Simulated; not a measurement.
# HfWO6: what a guessed cell relaxes into

Where does this trial cell of HfWO6 go when cell and atoms are let free?

Program: an electronic-structure code. Level of theory: DFT PBE, scalar-relativistic, plane waves, PAW. These are calculated values, not measurements.

1 further run of the same task is left out (set aside as unsound or not needed).

## 1. Starting point

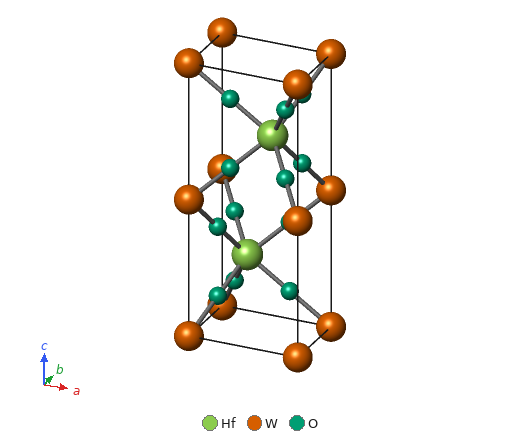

The starting structure, seen slightly off an axis (hafnium green, tungsten orange, oxygen teal). Atoms on the faces are drawn again on the opposite ones.

As a file:

```cif
data_structure
_symmetry_space_group_name_H-M 'P 1'
_symmetry_Int_Tables_number 1
_cell_length_a 6.3606
_cell_length_b 6.3606
_cell_length_c 11.9403
_cell_angle_alpha 90.000
_cell_angle_beta 90.000
_cell_angle_gamma 120.000
_cell_volume 418.35
loop_
_atom_site_label
_atom_site_type_symbol
_atom_site_fract_x
_atom_site_fract_y
_atom_site_fract_z
_atom_site_occupancy
Hf1 Hf 0.66667 0.33333 0.75000 1
Hf2 Hf 0.33333 0.66667 0.25000 1
W1 W 0.00000 0.00000 0.00000 1
W2 W 0.00000 0.00000 0.50000 1
O1 O 0.32917 0.16458 0.87656 1
O2 O 0.83542 0.16458 0.87656 1
O3 O 0.83542 0.67083 0.87656 1
O4 O 0.32917 0.16458 0.62344 1
O5 O 0.83542 0.16458 0.62344 1
O6 O 0.83542 0.67083 0.62344 1
O7 O 0.16458 0.32917 0.12344 1
O8 O 0.16458 0.83542 0.12344 1
O9 O 0.67083 0.83542 0.12344 1
O10 O 0.16458 0.32917 0.37656 1
O11 O 0.16458 0.83542 0.37656 1
O12 O 0.67083 0.83542 0.37656 1
```

The cell is invented: 6-connected net, bridging atoms on its edges (P6_3/mmc, No. 194). Its size is a rough estimate.

## 2. The guess as it stands, on a coarse mesh

The input, input.yaml:

```yaml
crystal:
  lattice:
    - [6.36056644, 0.0, 0.0]
    - [-3.18028322, 5.50841212, 0.0]
    - [0.0, 0.0, 11.94033653]
  atoms:
    - { symbol: Hf, position: [0.66666667, 0.33333333, 0.75] }
    - { symbol: Hf, position: [0.33333333, 0.66666667, 0.25] }
    - { symbol: W, position: [0.0, 0.0, 0.0] }
    - { symbol: W, position: [0.0, 0.0, 0.5] }
    - { symbol: O, position: [0.32916723, 0.16458361, 0.87656229] }
    - { symbol: O, position: [0.83541639, 0.16458361, 0.87656229] }
    - { symbol: O, position: [0.83541639, 0.67083277, 0.87656229] }
    - { symbol: O, position: [0.32916723, 0.16458361, 0.62343771] }
    - { symbol: O, position: [0.83541639, 0.16458361, 0.62343771] }
    - { symbol: O, position: [0.83541639, 0.67083277, 0.62343771] }
    - { symbol: O, position: [0.16458361, 0.32916723, 0.12343771] }
    - { symbol: O, position: [0.16458361, 0.83541639, 0.12343771] }
    - { symbol: O, position: [0.67083277, 0.83541639, 0.12343771] }
    - { symbol: O, position: [0.16458361, 0.32916723, 0.37656229] }
    - { symbol: O, position: [0.16458361, 0.83541639, 0.37656229] }
    - { symbol: O, position: [0.67083277, 0.83541639, 0.37656229] }
basis:
  ecutwfc: 420
kpoints:
  mp_grid: { grid: [3, 3, 2] }
hamiltonian:
  xc: pbe
scf:
  occupations: { method: gaussian, width: 0.1 }
  lower_state_search: "off"
output:
  forces: true
  stress: true
  eigenvalues: true
```

The run is started by

```bash
dft run input.yaml --threads 1 --pin off --max-ram 2560MiB --backend cpu --events-out ev --progress --plain --runs-dir out
```

Output:

```text
Warning: RAYON_NUM_THREADS=1 ignored (pool sized by the plan → 1); use --threads N
Engine: dft, aarch64-unknown-linux-gnu
Pseudopotentials: kind: paw
Pseudopotential: Hf, paw, valence charge 26, recommended cutoff 420 eV (normal), Hf.paw
Pseudopotential: W, paw, valence charge 14, recommended cutoff 420 eV (normal), W.paw
Pseudopotential: O, paw, valence charge 6, recommended cutoff 420 eV (normal), O.paw
Functional definition: PBE
  parameter kappa = 0.804
  parameter beta = 0.06672455060314922
  exchange = pbe_x(kappa = kappa, mu = beta*pi^2/3)
  correlation = pbe_c(beta = beta)
Crystal: 16 atoms, lattice volume = 418.349 Å³
Basis set: ecut = 420 eV, 8211 PW (Γ), exchange–correlation on 90×90×160 points (8 copies of the dense FFT grid, shifted against one another)
Bands: 92, of which v1, the nominal top of the filled ones, is band 76 counted from 1 (75 counted from 0)
Symmetry: 24 space group operations
Space group: P63/mmc (ITA 194), of the structure as read, at distance tolerance 7.5e-5 Å
k-points: 6 of 18
Non-local potential: Hf, projectors of the file, l = 0: 3, l = 1: 2, l = 2: 2, l = 3: 3
Non-local potential: W, projectors of the file, l = 0: 3, l = 1: 2, l = 2: 2, l = 3: 1
Non-local potential: O, projectors of the file, l = 0: 2, l = 1: 2, l = 2: 1
PAW form: soft (Blöchl's): semilocal exchange-correlation on the pseudo side does not see the compensation charge
PAW one-centre angular grid: Hf, 590 points (default); XC on 64 Gauss nodes
PAW one-centre angular grid: W, 590 points (default); XC on 64 Gauss nodes
PAW one-centre angular grid: O, 110 points (default); XC on 64 Gauss nodes
Initial density: superposition of atomic densities (neutral atoms: chi_scale 0, normalization atom), corrected by the library's trained network
Initial wavefunctions: pseudopotential atomic-orbital guess
Functional: x = pbe(κ = 0.804, μ = 0.2195149727645171), c = pbe(β = 0.06672455060314922)
SCF iter   1: F=—  HF=-58999.134373 eV  |F-HF|=—  |Δ(HF+E_count)|=         —  Δρ=1.06e-2  dr2=8.82e-1  ethr=1.77e-3  ⟨swp⟩=5.0  Hψ=1955  notcnv=0
preconditioner: auto → LDOS  [metal: Δε(μ)=0.030 eV  Ē_g=9.125 eV  σ=0.100 eV  W_gap=0.17  n_scr=86 (ndim 8)  ℏωp=19.9 eV  f_vac=0.348  D(μ)=20.65/eV (n_scr^D=172)  β→1.0]
SCF iter   2: F=—  HF=-59000.886327 eV  |F-HF|=—  |Δ(HF+E_count)|=    1.75e0  Δρ=3.96e-2  dr2=1.57e1  ethr=5.80e-4  ⟨swp⟩=3.0  Hψ=1176  notcnv=0  defer=48  recentre
SCF iter   3: F=—  HF=-58999.069167 eV  |F-HF|=—  |Δ(HF+E_count)|=    1.82e0  Δρ=2.32e-3  dr2=3.65e-2  ethr=5.80e-4  ⟨swp⟩=3.0  Hψ=1044  notcnv=0  defer=48
SCF iter   4: F=—  HF=-58999.067233 eV  |F-HF|=—  |Δ(HF+E_count)|=   1.93e-3  Δρ=9.96e-4  dr2=6.43e-3  ethr=2.40e-5  ⟨swp⟩=1.5  Hψ=642  notcnv=0  defer=27
SCF iter   5: F=—  HF=-58999.066362 eV  |F-HF|=—  |Δ(HF+E_count)|=   8.70e-4  Δρ=4.64e-4  dr2=2.04e-3  ethr=4.23e-6  ⟨swp⟩=2.0  Hψ=748  notcnv=0  defer=27
SCF iter   6: F=—  HF=-58999.066266 eV  |F-HF|=—  |Δ(HF+E_count)|=   9.60e-5  Δρ=1.63e-4  dr2=1.99e-4  ethr=1.34e-6  ⟨swp⟩=2.0  Hψ=638  notcnv=0  defer=27
SCF iter   7: F=—  HF=-58999.066262 eV  |F-HF|=—  |Δ(HF+E_count)|=   3.93e-6  Δρ=6.60e-5  dr2=2.80e-5  ethr=1.31e-7  ⟨swp⟩=2.0  Hψ=538  notcnv=0  defer=27
SCF iter   8: F=—  HF=-58999.065938 eV  |F-HF|=—  |Δ(HF+E_count)|=   3.25e-4  Δρ=8.84e-6  dr2=5.68e-7  ethr=1.84e-8  ⟨swp⟩=2.0  Hψ=540  notcnv=0  defer=27
SCF iter   9: F=—  HF=-58999.065938 eV  |F-HF|=—  |Δ(HF+E_count)|=   1.68e-7  Δρ=5.03e-6  dr2=1.99e-7  ethr=6.58e-11  ⟨swp⟩=9.0  Hψ=2211  notcnv=0
SCF iter  10: F=-58999.065938 eV  HF=-58999.065938 eV  |F-HF|=2.08e-8  |Δ(HF+E_count)|=   8.93e-9  Δρ=1.93e-6  dr2=2.44e-8  ethr=6.58e-11  ⟨swp⟩=3.0  Hψ=1470  notcnv=0
SCF 1 converged in 10 iterations: F = -58999.065938 eV  dr2 = 2.44e-8
SCF converged after 10 iterations
Free energy (F): -58999.065938 eV
Harris-Foulkes:  -58999.065938 eV  (|F-HF|=2.08e-8)
Internal energy: -58998.960739 eV  (E = F + TS)
E sigma→0 (E₀):  -58999.013339 eV
Entropy (-TS):   -0.105199 eV (-6.575 meV/atom)
Fermi energy:    0.311112 eV
--- Per-component energies (eV) ---
  E_band       = -2206.940915
  E_kinetic    = 3665.288971
  E_local      = -27007.277104  (includes V_loc(G=0)·N_el)
  E_nonlocal   = -1919.586244
  E_hartree    = 11445.129072
  E_xc         = -1956.643811
  E_vxc        = -2054.730361  (∫ρ·V_xc dr)
  E_paw        = -32843.986038  (= ΣΔE_a)
  E_vpaw       = 2219.076805  (= ΣTr[D̂ρ^β])
  E_aug_tail   = 0.027506  (compensation charges beyond the density's cutoff)
  E_ewald      = -10381.913090
  E_smearing   = -0.105199  (= −TS)
  E_closure    = 0.000000  (closes the sum)
  Σ components = -58999.065938   (vs F -58999.065938, Δ=0.00e0)
--- Forces (eV/Å), atoms counted from 1 ---
  atom   1  Hf    -0.00000000    -0.00000000     0.00000000
  atom   2  Hf     0.00000000     0.00000000    -0.00000000
  atom   3  W     -0.00000000    -0.00000000     0.00000000
  atom   4  W     -0.00000000     0.00000000     0.00000000
  atom   5  O     -1.01896387    -0.58829907     1.20269488
  atom   6  O      1.01896387    -0.58829907     1.20269488
  atom   7  O     -0.00000000     1.17659813     1.20269488
  atom   8  O     -1.01896387    -0.58829907    -1.20269488
  atom   9  O      1.01896387    -0.58829907    -1.20269488
  atom  10  O      0.00000000     1.17659813    -1.20269488
  atom  11  O      0.00000000    -1.17659813    -1.20269488
  atom  12  O     -1.01896387     0.58829907    -1.20269488
  atom  13  O      1.01896387     0.58829907    -1.20269488
  atom  14  O     -0.00000000    -1.17659813     1.20269488
  atom  15  O     -1.01896387     0.58829907     1.20269488
  atom  16  O      1.01896387     0.58829907     1.20269488
  max |Σ_I F_I| component: 6.66e-16 eV/Å
--- Stress (GPa, compression-positive) ---
      -24.271087      -0.000000       0.000000
       -0.000000     -24.271087       0.000000
        0.000000       0.000000     -34.830220
  P = ⅓ Tr σ = -27.7908 GPa (-277.908 kbar)
--- Band table (eV; the first three rows and the last of 6) ---
  k-point 0: bands = ["-75.6612", "-75.6612", "-62.6308", "-62.6308", "-39.5500", "-39.5500", "-39.5500", "-39.5500", "-39.4943", "-39.4943", "-31.0895", "-31.0895", "-31.0895", "-31.0895", "-30.9644", "-30.9643", "-15.6908", "-15.4951", "-15.4520", "-15.2902", "-15.2902", "-15.2463", "-15.2463", "-15.2403", "-15.2163", "-15.2163", "-15.1717", "-15.1717", "-12.6493", "-12.6493", "-12.6466", "-12.6458", "-12.6061", "-12.6061", "-12.6053", "-12.6053", "-12.6014", "-12.6012", "-12.6012", "-12.6009", "-12.6009", "-12.6007", "-3.7966", "-2.9883", "-2.9883", "-2.9826", "-2.9079", "-2.9079", "-2.7514", "-2.0243", "-2.0128", "-2.0128", "-1.8386", "-1.8386", "-1.7941", "-1.6858", "-1.6858", "-1.4001", "-1.4001", "-1.3908", "-1.2559", "-0.8502", "-0.8502", "-0.1962", "-0.1962", "-0.0343", "0.0205", "0.0205", "0.1002", "0.1002", "0.1627", "0.2805", "0.2805", "0.2851", "0.2927", "0.4200", "0.4988", "0.4988", "1.2736", "1.3114", "1.3114", "1.6034", "1.6034", "1.7955", "2.9534", "2.9534", "3.2336", "3.2336", "3.9719", "3.9832", "4.3127", "4.3127"]
  k-point 1: bands = ["-75.6612", "-75.6612", "-62.6308", "-62.6308", "-39.5500", "-39.5500", "-39.5500", "-39.5500", "-39.4943", "-39.4943", "-31.0895", "-31.0895", "-31.0895", "-31.0895", "-30.9644", "-30.9644", "-15.6294", "-15.6294", "-15.3098", "-15.3098", "-15.2743", "-15.2743", "-15.2743", "-15.2743", "-15.1879", "-15.1879", "-15.1879", "-15.1879", "-12.6493", "-12.6493", "-12.6462", "-12.6462", "-12.6057", "-12.6057", "-12.6057", "-12.6057", "-12.6011", "-12.6011", "-12.6010", "-12.6010", "-12.6010", "-12.6010", "-3.5400", "-3.5400", "-2.9471", "-2.9471", "-2.9471", "-2.9471", "-2.1244", "-2.1244", "-1.9703", "-1.9703", "-1.9703", "-1.9703", "-1.8452", "-1.8452", "-1.5153", "-1.5153", "-1.5153", "-1.5153", "-0.5555", "-0.5555", "-0.5318", "-0.5318", "-0.5318", "-0.5318", "0.0284", "0.0284", "0.0284", "0.0284", "0.1993", "0.1993", "0.3813", "0.3813", "0.4133", "0.4133", "0.4133", "0.4133", "1.5121", "1.5121", "1.5121", "1.5121", "1.5693", "1.5693", "3.0482", "3.0482", "3.0482", "3.0482", "4.0389", "4.0389", "4.4904", "4.4904"]
  k-point 2: bands = ["-75.6612", "-75.6612", "-62.6308", "-62.6308", "-39.5500", "-39.5500", "-39.5500", "-39.5500", "-39.4943", "-39.4943", "-31.0895", "-31.0895", "-31.0895", "-31.0895", "-30.9643", "-30.9643", "-15.6018", "-15.4824", "-15.4477", "-15.3364", "-15.2895", "-15.2823", "-15.2467", "-15.2456", "-15.2402", "-15.2177", "-15.1760", "-15.1733", "-12.6494", "-12.6494", "-12.6460", "-12.6458", "-12.6070", "-12.6062", "-12.6059", "-12.6054", "-12.6016", "-12.6012", "-12.6012", "-12.6009", "-12.6009", "-12.6008", "-3.5418", "-3.2811", "-3.1625", "-2.9665", "-2.9096", "-2.8175", "-2.3666", "-1.9986", "-1.9873", "-1.9299", "-1.8659", "-1.8430", "-1.6422", "-1.6103", "-1.4365", "-1.3945", "-1.2238", "-1.2172", "-1.0785", "-0.8042", "-0.6402", "-0.6182", "-0.3568", "-0.3318", "-0.2822", "-0.2706", "-0.0658", "-0.0630", "-0.0077", "0.0018", "0.0696", "0.1693", "0.1902", "0.2665", "0.3147", "0.4883", "1.3172", "1.6076", "1.6201", "1.6411", "1.8096", "1.9484", "2.8956", "2.9682", "3.1643", "3.3968", "4.0149", "4.0826", "4.1327", "4.2889"]
  k-point 5: bands = ["-75.6612", "-75.6612", "-62.6308", "-62.6308", "-39.5500", "-39.5500", "-39.5500", "-39.5500", "-39.4943", "-39.4943", "-31.0895", "-31.0895", "-31.0895", "-31.0895", "-30.9643", "-30.9643", "-15.4762", "-15.4762", "-15.4601", "-15.4601", "-15.2738", "-15.2738", "-15.2648", "-15.2648", "-15.2055", "-15.2055", "-15.1925", "-15.1925", "-12.6494", "-12.6494", "-12.6458", "-12.6458", "-12.6068", "-12.6068", "-12.6059", "-12.6059", "-12.6015", "-12.6015", "-12.6011", "-12.6011", "-12.6007", "-12.6007", "-3.3273", "-3.3273", "-3.1742", "-3.1742", "-2.8319", "-2.8319", "-2.1296", "-2.1296", "-1.9758", "-1.9758", "-1.6779", "-1.6779", "-1.4655", "-1.4655", "-1.4493", "-1.4493", "-1.4315", "-1.4315", "-0.7227", "-0.7227", "-0.4493", "-0.4493", "-0.3863", "-0.3863", "-0.3720", "-0.3720", "-0.2347", "-0.2347", "-0.1848", "-0.1848", "-0.0066", "-0.0066", "0.0727", "0.0727", "0.2814", "0.2814", "1.6806", "1.6806", "1.6922", "1.6922", "1.8653", "1.8653", "2.8993", "2.8993", "3.3370", "3.3370", "4.0748", "4.0748", "4.1261", "4.1261"]
```

Wall time 12 s (1 thread of Arm Neoverse V2, shared host); peak memory 0.71 GiB.

From the probe: pressure -27.8 GPa, largest force 1.68 eV/Å, gap on this mesh none (metal). A guess like this is first relaxed loosely on the coarse mesh.

[end of part 1 of 4]
